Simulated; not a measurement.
## Ta: single-point calculation

Ta (slab, 12 atoms in the cell), computed with DFT PBE+D3(BJ), scalar-relativistic, plane waves, PAW, no spin polarisation.

The structure derives from an entry of the Crystallography Open Database. It belongs to a series of runs on one base structure; here: the slab at its places in the relaxed adsorbed structure. Figures and captions count atoms from 1; the log counts them from 0 in places.

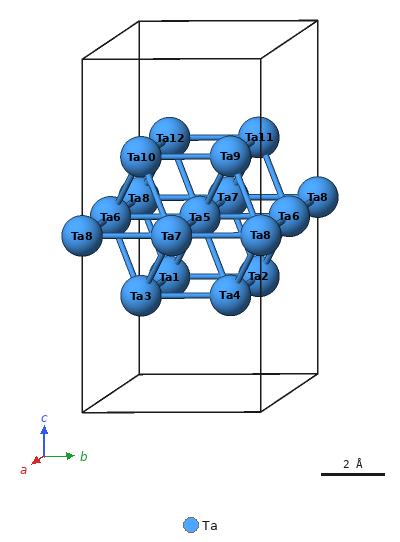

**Figure 1.** The structure (ball-and-stick view of the cell of the calculation, with the vacuum cut short, seen slightly off an axis; atoms are numbered from 1 in the order of the input). An atom can appear more than once, as a periodic image.

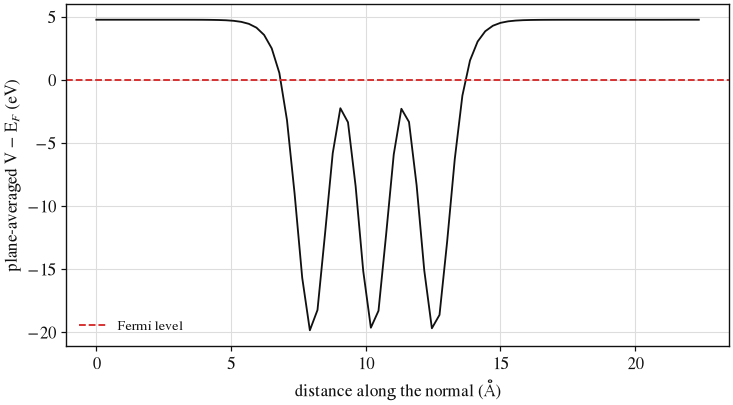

**Figure 2.** Plane average of the electrostatic potential energy of an electron across the cell, from the Fermi level. The vacuum level lies 4.76 eV above the Fermi level.

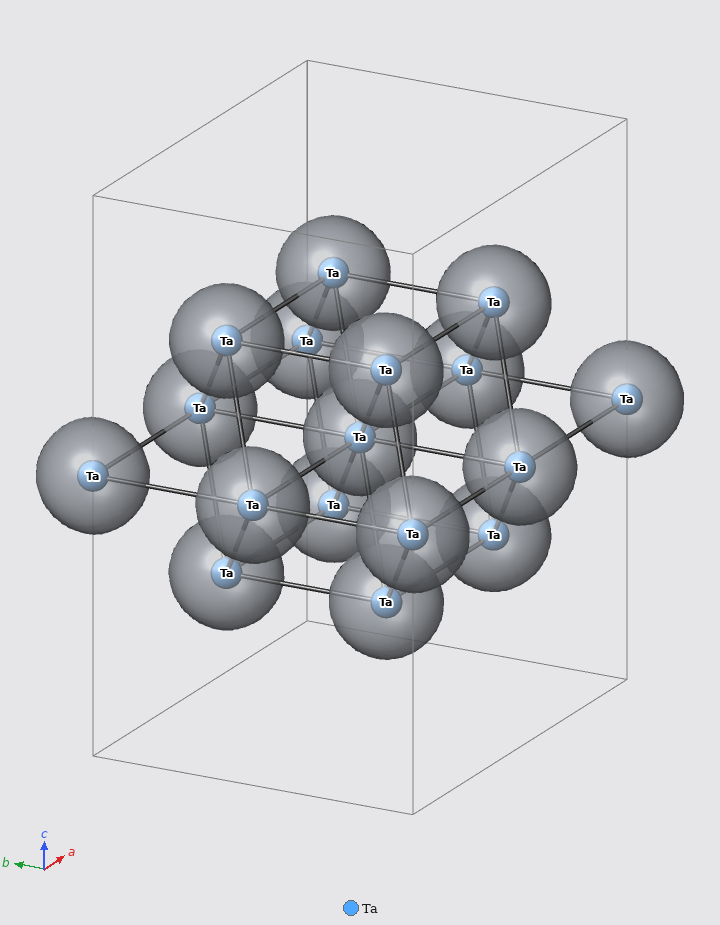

**Figure 3.** Isosurface of the valence charge density (pseudo) at 0.8 e/Å³ (grey), seen at an oblique angle. Sticks mark near contacts. At this value the density breaks into separate islands; it holds about 65 % of the electrons treated as valence (semicore included). It is pinched off along the Ta–Ta (2.80 Å) and Ta–Ta (2.84 Å) contacts. On the grid the lowest density along these lines, outside the cores, is 0.34 e/Å³ (Ta–Ta, 2.80 Å) and 0.31 e/Å³ (Ta–Ta, 2.84 Å). The fields are those of the smooth PAW valence density.

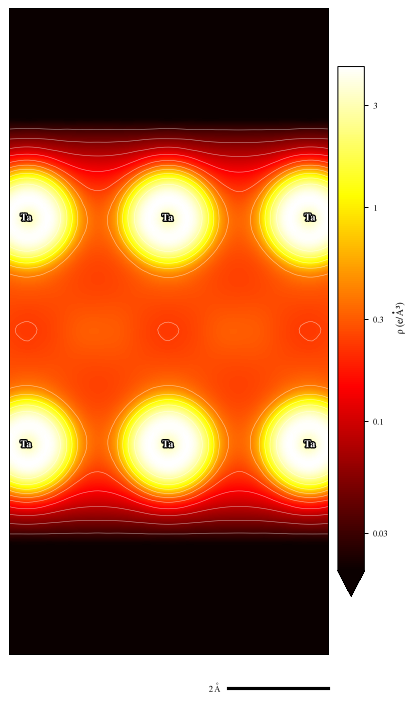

**Figure 4.** Valence charge density (pseudo) on the (100) plane of the calculation cell, a cut from vacuum to vacuum. Atoms in the plane: Ta. Ta–Ta (2.84 Å): ρ at the midpoint is about 0.33 e/Å³. The density dies away to nearly zero in the vacuum.

These pictures come from the run below.

**The input**
```yaml
crystal:
  lattice:
    - [5.6896945747, 0.0, 0.0]
    - [-1.8965648582, 5.3642954889, 0.0]
    - [0.0, 0.0, 22.6456161668]
  atoms:
    - { symbol: Ta, position: [0.25, 0.25, 0.3532692571] }
    - { symbol: Ta, position: [0.25, 0.75, 0.3532692571] }
    - { symbol: Ta, position: [0.75, 0.25, 0.3532692571] }
    - { symbol: Ta, position: [0.75, 0.75, 0.3532692571] }
    - { symbol: Ta, position: [0.4999451835, 0.5000007182, 0.4535943898] }
    - { symbol: Ta, position: [0.5000627012, -6.99057e-05, 0.4535339286] }
    - { symbol: Ta, position: [-2.93863e-05, 0.5000256718, 0.4535517651] }
    - { symbol: Ta, position: [-8.1584e-06, 4.87281e-05, 0.4535938338] }
    - { symbol: Ta, position: [0.7494814187, 0.7505055677, 0.553914584] }
    - { symbol: Ta, position: [0.7506106246, 0.2495617002, 0.5537099117] }
    - { symbol: Ta, position: [0.2504239664, 0.7493780276, 0.5537091045] }
    - { symbol: Ta, position: [0.2494341356, 0.2505519215, 0.5537562665] }
basis:
  ecutwfc: 420
kpoints:
  mp_grid: { grid: [4, 4, 1] }
hamiltonian:
  xc: pbe
  dispersion: d3bj
scf:
  occupations: { method: gaussian, width: 0.1 }
output:
  forces: true
  eigenvalues: true
  write_density: true
  volumetric_format: npy
efield:
  axis: 3
  dipole_correction: true
  ramp_width: 0.04
```

Command:
```bash
dft run input.yaml --threads 4 --pin off --max-ram 10240MiB --backend cpu --events-out ev --progress --plain --runs-dir out
```

**Output**
```
Warning: the atoms were moved onto the symmetric positions of the space group found under crystal.symmetry.tolerance 1.0e-5 (fractional; no operation is sought that the atoms, as they stand in a round, miss by more than twice it, and no atom is moved by as much as it), and the run uses the moved positions. Before a round's move an operation carried an atom to 4.94e-5 Å from where it should land, the largest such distance. Atom 11 (counting from 0) moved farthest, by 4.58e-5 Å; the longest move in fractions of the cell, of whichever atom, is 0.98 of the tolerance, in 1 round. To run the atoms as typed, lower crystal.symmetry.tolerance until the operations that they miss are no longer found, or set crystal.symmetry.detect: false (a key that needs symmetry detection or time reversal refuses this as the deck is read). The positions used, in the order of the run's atom list: position: [0.25, 0.25, 0.3532692571]; position: [0.25, 0.75, 0.3532692571]; position: [0.75, 0.25, 0.3532692571]; position: [0.75, 0.75, 0.3532692571]; position: [0.4999482277, 0.5000044383, 0.4535941118]; position: [0.5000663034499999, -6.630344999999853e-5, 0.4535339286]; position: [-2.752904999994137e-5, 0.50002752905, 0.4535517651]; position: [-4.4383000000184445e-6, 5.177230000001656e-5, 0.4535941118]; position: [0.7494879255, 0.7505120745, 0.553914584]; position: [0.7506162985, 0.24956886690000002, 0.5537095081]; position: [0.25043113310000004, 0.7493837015, 0.5537095081]; position: [0.24944110705000003, 0.25055889295, 0.5537562665]; The lattice was moved too: crystal.lattice keeps the space group found at crystal.symmetry.tolerance 1.0e-5 only nearly: the operation that it misses by the most changes a squared length by the fraction 7.26e-12. The run uses the lattice that is a stretch of the typed one, with no rotation, onto the one that keeps every operation to a double's rounding (on a very oblique basis the stretch itself rounds by more); the deck's lattice vector that moved farthest moved by 1.03e-11 Å. To run the lattice as typed, set crystal.symmetry.detect: false, as for the atoms. crystal.lattice made exact, in Å and degrees: [[5.689694574709731, 3.4403703825300865e-12, 0.0], [-1.8965648582, 5.364295488889678, 0.0], [0.0, 0.0, 22.6456161668]]. Pasted over the deck's crystal.lattice, beside positions in fractional coordinates, it runs the same cell (given as lengths and angles, that cell in the form's own orientation, a rigid turn of the misfit's size from the one run here, for which a checkpoint.post_process_only pass over this run's state can be refused: where this run relaxes nothing, give such a pass this deck's own crystal.lattice, as typed; behind a relaxation, as crystal.lattice, the state's own cell, identity.cell in its checkpoint.json), and a matrix so pasted ends this notice, except on a very skew basis of the lattice, where the rounding of the pasted numbers themselves can read as a misfit: the cell is then moved again, and that move is told again. The lattice as run is in this notice's lattice.as_run_ang field (Run.prep()["deck_notices"] in Python, the deck_notice line of an events file, deck_notices of dft run --dry-run=json, or deck_notices in record.json in the deck's checkpoint.write directory).
Engine: dft, x86_64-unknown-linux-gnu
Pseudopotentials: kind: paw
Pseudopotential: Ta, paw, valence charge 13, recommended cutoff 420 eV (normal), Ta.paw
Functional definition: PBE
  parameter kappa = 0.804
  parameter beta = 0.06672455060314922
  exchange = pbe_x(kappa = kappa, mu = beta*pi^2/3)
  correlation = pbe_c(beta = beta)
Crystal: 12 atoms, lattice volume = 691.171 Å³
Basis set: ecut = 420 eV, 13523 PW (Γ), exchange–correlation on 80×80×320 points (8 copies of the dense FFT grid, shifted against one another)
Bands: 94, of which v1, the nominal top of the filled ones, is band 78 counted from 1 (77 counted from 0)
Symmetry: 2 space group operations
Space group: Cm (ITA 8), of the structure as read, at distance tolerance 8.8e-5 Å
k-points: 7 of 16 (time reversal used)
Non-local potential: Ta, projectors of the file, l = 0: 3, l = 1: 2, l = 2: 2, l = 3: 1
PAW form: soft (Blöchl's): semilocal exchange-correlation on the pseudo side does not see the compensation charge
PAW one-centre angular grid: Ta, 590 points (default); XC on 64 Gauss nodes
Initial density: superposition of atomic densities (neutral atoms: chi_scale 0, normalization atom), corrected by the library's trained network
Initial wavefunctions: pseudopotential atomic-orbital guess
Functional: x = pbe(κ = 0.804, μ = 0.2195149727645171), c = pbe(β = 0.06672455060314922)
SCF iter   1: F=—  HF=-119183.141505 eV  |F-HF|=—  |Δ(HF+E_count)|=         —  Δρ=3.83e-3  dr2=5.00e-1  ethr=1.77e-3  p=0.000 e·Å  D=6.92e-5 V/Å  ΔV_dip=-0.00 eV  dr2_dipole=2.07e-6  V_vac-E_F(+/−)=4.82/4.82 eV  ⟨swp⟩=10.3  Hψ=3224  notcnv=0
efield: sawtooth ramp at fractional position 0.9336 (placed from the atoms, in the widest stretch of the axis that holds none; the zero of the levels goes with the place), width 0.0400; the density the first Hamiltonian is built on has a dipole p = 0.000 e·Å; the dipole correction subtracts the counter field D = 6.92e-5 V/Å, which shifts the + side's vacuum level by -0.00 eV against the − side's; the planar-averaged density in the ramp window peaks in size at 7.5e-6 e/Å³
preconditioner: auto → LDOS  [metal: Δε(μ)=0.045 eV  Ē_g=3.598 eV  σ=0.100 eV  W_gap=0.25  n_scr=102 (ndim 8)  ℏωp=10.9 eV  f_vac=0.602  D(μ)=15.64/eV (n_scr^D=90)  β→1.0]
SCF iter   2: F=—  HF=-119183.111171 eV  |F-HF|=—  |Δ(HF+E_count)|=   3.03e-2  Δρ=1.39e-3  dr2=2.32e-2  ethr=3.21e-4  p=0.001 e·Å  D=2.77e-4 V/Å  ΔV_dip=-0.01 eV  dr2_dipole=1.44e-5  V_vac-E_F(+/−)=4.72/4.72 eV  ⟨swp⟩=2.3  Hψ=957  notcnv=0  defer=19
SCF iter   3: F=—  HF=-119183.113451 eV  |F-HF|=—  |Δ(HF+E_count)|=   2.28e-3  Δρ=4.05e-4  dr2=5.56e-3  ethr=1.49e-5  p=0.000 e·Å  D=1.53e-5 V/Å  ΔV_dip=-0.00 eV  dr2_dipole=6.15e-7  V_vac-E_F(+/−)=4.76/4.76 eV  ⟨swp⟩=2.6  Hψ=1141  notcnv=0  defer=19
SCF iter   4: F=—  HF=-119183.113494 eV  |F-HF|=—  |Δ(HF+E_count)|=   4.23e-5  Δρ=1.74e-4  dr2=2.21e-4  ethr=3.56e-6  p=0.000 e·Å  D=1.26e-4 V/Å  ΔV_dip=-0.00 eV  dr2_dipole=1.01e-6  V_vac-E_F(+/−)=4.76/4.76 eV  ⟨swp⟩=2.4  Hψ=1056  notcnv=0  defer=19
SCF iter   5: F=—  HF=-119183.113496 eV  |F-HF|=—  |Δ(HF+E_count)|=   2.52e-6  Δρ=5.73e-5  dr2=2.54e-5  ethr=1.41e-7  p=0.000 e·Å  D=1.12e-4 V/Å  ΔV_dip=-0.00 eV  dr2_dipole=5.53e-10  V_vac-E_F(+/−)=4.76/4.76 eV  ⟨swp⟩=2.4  Hψ=1069  notcnv=0  defer=19
SCF iter   6: F=—  HF=-119183.113043 eV  |F-HF|=—  |Δ(HF+E_count)|=   4.53e-4  Δρ=1.44e-5  dr2=3.37e-6  ethr=1.63e-8  p=0.001 e·Å  D=1.33e-4 V/Å  ΔV_dip=-0.00 eV  dr2_dipole=6.04e-8  V_vac-E_F(+/−)=4.76/4.76 eV  ⟨swp⟩=2.1  Hψ=1061  notcnv=0  defer=19
SCF iter   7: F=—  HF=-119183.113044 eV  |F-HF|=—  |Δ(HF+E_count)|=   4.67e-7  Δρ=3.21e-6  dr2=1.32e-7  ethr=2.16e-9  p=0.000 e·Å  D=1.26e-4 V/Å  ΔV_dip=-0.00 eV  dr2_dipole=1.81e-9  V_vac-E_F(+/−)=4.76/4.76 eV  ⟨swp⟩=2.9  Hψ=1211  notcnv=0  defer=19
SCF iter   8: F=-119183.113044 eV  HF=-119183.113044 eV  |F-HF|=5.03e-8  |Δ(HF+E_count)|=   1.77e-7  Δρ=1.08e-6  dr2=1.45e-8  ethr=6.41e-11  p=0.000 e·Å  D=1.31e-4 V/Å  ΔV_dip=-0.00 eV  dr2_dipole=1.92e-12  V_vac-E_F(+/−)=4.76/4.76 eV  ⟨swp⟩=32.9  Hψ=3502  notcnv=0
SCF 1 converged in 8 iterations: F = -119183.113044 eV  dr2 = 1.45e-8
  greatest PAW one-centre occupation: 1.000 electrons in one spin orbital (limit 2), on the Ta atom at site 11 (counted from 0), in its partial waves of l = 0
SCF converged after 8 iterations
Free energy (F): -119183.113044 eV
Harris-Foulkes:  -119183.113044 eV  (|F-HF|=5.03e-8)
Internal energy: -119183.034287 eV  (E = F + TS)
E sigma→0 (E₀):  -119183.073666 eV
Entropy (-TS):   -0.078757 eV (-6.563 meV/atom)
Fermi energy:    2.764204 eV
Dipole field:    D = 0.000132 V/Å  (p = 0.000503 e·Å, saw-weighted, corrected)
Work function:   Φ+ = 4.7602 eV   Φ− = 4.7632 eV
Levels:          The Fermi level and band energies are counted from a zero that moves with the ramp; work functions are not
--- Per-component energies (eV) ---
  E_band       = -3747.304383
  E_kinetic    = 4377.429285
  E_local      = -143216.787490  (includes V_loc(G=0)·N_el)
  E_nonlocal   = 182.800967
  E_hartree    = 69348.351046
  E_xc         = -2610.272691
  E_vxc        = -2433.572266  (∫ρ·V_xc dr)
  E_paw        = -100758.876630  (= ΣΔE_a)
  E_vpaw       = -1353.910944  (= ΣTr[D̂ρ^β])
  E_aug_tail   = 0.001845  (compensation charges beyond the density's cutoff)
  E_efield     = 0.000000  (sawtooth field / dipole correction)
  E_vefield    = 0.000026  (∫n·V_field dr)
  E_ewald      = 53499.452755
  E_disp       = -5.133374  (pairwise vdW)
  E_smearing   = -0.078757  (= −TS)
  E_closure    = 0.000000  (closes the sum)
  Σ components = -119183.113044   (vs F -119183.113044, Δ=0.00e0)
--- Forces (eV/Å), atoms counted from 1 ---
  atom   1  Ta     0.00569081    -0.00402401     0.00163716
  atom   2  Ta    -0.00612763     0.00375663     0.00543166
  atom   3  Ta    -0.00558433     0.00452497     0.00543166
  atom   4  Ta     0.00573506    -0.00405530     0.00931903
  atom   5  Ta     0.00275647     0.00298467    -0.01259112
  atom   6  Ta    -0.00485196     0.00343086    -0.00641453
  atom   7  Ta     0.00428010    -0.00302649    -0.01551540
  atom   8  Ta    -0.00189515    -0.00359372    -0.01259112
  atom   9  Ta    -0.00128314     0.00090732    -0.01951084
  atom  10  Ta    -0.00498593    -0.00299634     0.01665909
  atom  11  Ta     0.00116300     0.00569956     0.01665909
  atom  12  Ta     0.00510256    -0.00360805     0.01152246
  max |Σ_I F_I| component: 3.71e-5 eV/Å
--- Band table (eV; the first three rows and the last of 7) ---
  k-point 0: bands = ["-64.6991", "-64.6911", "-64.6301", "-64.6300", "-64.6295", "-64.6280", "-64.5884", "-64.5838", "-64.3572", "-64.3037", "-64.3018", "-64.2521", "-31.7400", "-31.7395", "-31.7334", "-31.6884", "-31.6555", "-31.6332", "-31.6328", "-31.6182", "-31.6181", "-31.3700", "-31.3607", "-31.3592", "-31.3381", "-31.2471", "-31.2458", "-31.2456", "-31.1732", "-31.0127", "-31.0116", "-30.9097", "-30.9090", "-30.8902", "-30.8551", "-30.8182", "-30.7438", "-30.7434", "-30.6645", "-30.6170", "-30.6164", "-30.6114", "-30.6003", "-30.5984", "-30.4427", "-30.4392", "-30.4385", "-30.3906", "-4.6580", "-2.9610", "-1.9312", "-1.4043", "-1.4035", "-1.2576", "-1.2527", "-1.2514", "-0.9589", "-0.7888", "-0.3587", "-0.3581", "-0.3439", "1.0241", "1.1595", "1.1623", "1.1624", "1.1930", "1.1937", "1.2587", "1.2593", "1.6256", "1.9427", "2.2745", "2.4285", "2.5134", "2.5134", "2.9637", "3.2535", "3.3110", "3.3115", "3.8817", "3.8981", "3.9771", "3.9823", "4.4127", "4.4128", "4.6108", "5.3915", "5.3937", "5.4098", "5.6224", "6.0104", "6.1053", "6.1662", "6.2732"]
  k-point 1: bands = ["-64.6890", "-64.6821", "-64.6398", "-64.6385", "-64.6236", "-64.6225", "-64.5944", "-64.5905", "-64.3492", "-64.3108", "-64.2953", "-64.2595", "-31.7007", "-31.6588", "-31.6483", "-31.6395", "-31.6044", "-31.5989", "-31.5810", "-31.5632", "-31.4884", "-31.3897", "-31.3836", "-31.3697", "-31.3030", "-31.2631", "-31.2607", "-31.2272", "-31.1938", "-31.0437", "-30.9749", "-30.9564", "-30.9558", "-30.9474", "-30.8580", "-30.8425", "-30.8213", "-30.7390", "-30.6831", "-30.6734", "-30.6381", "-30.6295", "-30.6228", "-30.5978", "-30.5389", "-30.5357", "-30.4386", "-30.4226", "-4.1575", "-2.4804", "-1.7395", "-1.4163", "-1.1935", "-0.9993", "-0.9074", "-0.8408", "-0.5696", "-0.5565", "-0.2881", "0.1112", "0.2334", "1.0378", "1.1126", "1.2274", "1.2935", "1.3013", "1.3618", "1.3986", "1.5610", "1.6053", "1.9726", "2.0827", "2.1354", "2.2488", "2.2730", "2.6495", "2.7984", "2.8216", "3.2236", "3.3246", "3.3271", "3.4137", "3.4307", "3.6418", "4.0836", "4.4115", "4.5323", "4.6195", "5.3458", "5.3903", "5.7258", "5.8893", "5.9125", "6.0096"]
  k-point 2: bands = ["-64.6650", "-64.6640", "-64.6609", "-64.6597", "-64.6094", "-64.6087", "-64.6072", "-64.6059", "-64.3302", "-64.3298", "-64.2776", "-64.2772", "-31.6130", "-31.6126", "-31.5690", "-31.5685", "-31.5627", "-31.5621", "-31.4907", "-31.4906", "-31.4289", "-31.4286", "-31.3166", "-31.3165", "-31.2241", "-31.2236", "-31.2036", "-31.2028", "-31.1541", "-31.1540", "-31.1251", "-31.1245", "-31.0486", "-31.0479", "-30.8248", "-30.8239", "-30.7662", "-30.7659", "-30.7169", "-30.7166", "-30.7109", "-30.7103", "-30.6477", "-30.6473", "-30.6034", "-30.6030", "-30.4352", "-30.4349", "-2.9170", "-2.9166", "-1.5170", "-1.5166", "-0.4029", "-0.4017", "-0.3809", "-0.3795", "-0.2609", "-0.2603", "0.3292", "0.3292", "0.9787", "0.9790", "0.9940", "0.9945", "1.2199", "1.2228", "1.3271", "1.3277", "1.7559", "1.7561", "2.0637", "2.0656", "2.0944", "2.0958", "2.2605", "2.2614", "2.3586", "2.3590", "2.5154", "2.5161", "2.9309", "2.9340", "3.1434", "3.1466", "4.1700", "4.1714", "4.5353", "4.5393", "4.5865", "4.5910", "4.7065", "4.7108", "5.8038", "5.8054"]
  k-point 6: bands = ["-64.6452", "-64.6430", "-64.6389", "-64.6364", "-64.6302", "-64.6297", "-64.6295", "-64.6281", "-64.3059", "-64.3040", "-64.3036", "-64.3016", "-31.5399", "-31.5366", "-31.4799", "-31.4796", "-31.4750", "-31.4744", "-31.2987", "-31.2946", "-31.2545", "-31.2539", "-31.2463", "-31.2452", "-31.1786", "-31.1687", "-31.1617", "-31.1602", "-31.1595", "-31.1515", "-31.1336", "-31.1325", "-31.1222", "-31.1162", "-31.0401", "-31.0331", "-30.8881", "-30.8867", "-30.8862", "-30.8855", "-30.7201", "-30.7172", "-30.6685", "-30.6664", "-30.6548", "-30.6521", "-30.6279", "-30.6253", "-2.3708", "-2.3674", "-0.8529", "-0.8517", "-0.8265", "-0.8203", "-0.1678", "-0.1660", "0.1712", "0.1713", "1.1339", "1.1379", "1.1403", "1.1435", "1.1546", "1.1576", "1.3576", "1.3595", "1.5209", "1.5267", "1.8986", "1.9034", "1.9325", "1.9372", "2.5265", "2.5384", "2.5801", "2.5873", "2.6566", "2.6722", "2.8185", "2.8525", "2.8684", "2.8758", "3.2813", "3.2906", "3.6667", "3.6906", "3.7940", "3.8011", "4.5324", "4.5378", "4.6899", "4.7338", "4.9136", "4.9461"]
```

**Results in brief**

```json
{"quantity": "outcome", "value": "converged"}
{"quantity": "electrons treated", "value": "156"}
{"quantity": "free energy", "value": "−119183.1130 eV"}
{"quantity": "work function, top face", "value": "4.76 eV"}
{"quantity": "work function, bottom face", "value": "4.76 eV"}
{"quantity": "Fermi energy", "value": "2.764 eV"}
{"quantity": "gap on the k-point mesh", "value": "none (metallic)"}
{"quantity": "work function (upper face)", "value": "4.76 eV"}
{"quantity": "largest force (length of the vector)", "value": "0.020 eV/Å"}
{"quantity": "hardware", "value": "4 threads of Intel Xeon @ 2.50GHz (Skylake/Cascade Lake), 189 GiB of memory available, shared host"}
{"quantity": "wall time", "value": "24 s (CPU time 89 s)"}
{"quantity": "peak memory", "value": "1.6 GiB"}
```

**Notes**

The program warns: the structure was made exactly symmetric. Spin–orbit coupling is left out, which matters for Ta.
